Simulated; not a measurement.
# A hop: Be_i in MgSc₂S₄

A Be interstitial in MgSc₂S₄ (Fd3̄m), in a supercell of 56 atoms. A path for a Be atom between two relaxed sites was found by the nudged elastic band method with five images, the highest of which climbs to the saddle (PBEsol). Points are images; the line only guides the eye.

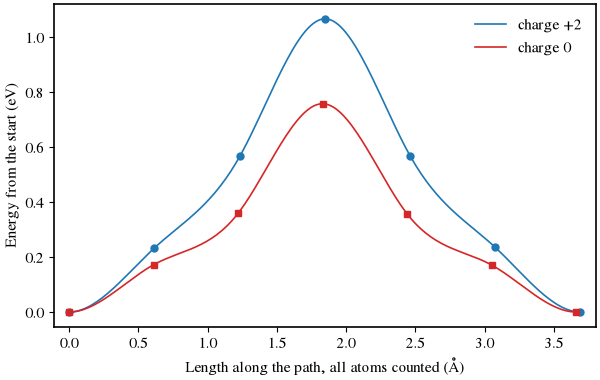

The hop is easiest in charge state 0 and hardest in +2. The barrier in charge state +2 is 1.07 eV, the same both ways to within 0.01 eV. At the highest image the moving Be atom is 1.97 Å from its nearest neighbour, an S atom, against 2.11 Å at the start. The barrier in charge state 0 is 0.76 eV, the same both ways to within 0.01 eV. With an assumed attempt frequency of 10¹³ per second, that means about 1.9 × 10⁶ hops per second at 800 K in charge state +2. No image-charge correction is applied; it largely cancels along a path at fixed charge. The host's structure is taken as given; whether MgSc₂S₄ has it at room conditions isn't tested.

Unless a measurement is named, the values are calculated.

What the underlying runs cost (nudged elastic band, PBEsol, Mg8Sc16BeS32, 57 atoms, k-mesh 1×1×1, cutoff 420 eV), all on 1 × NVIDIA GB200 (shared by up to 2 runs) with 32 threads of Arm Neoverse V2, shared host:

| charge | wall time |
| --- | --- |
| +2 | 13 s |
| 0 | 11 s |
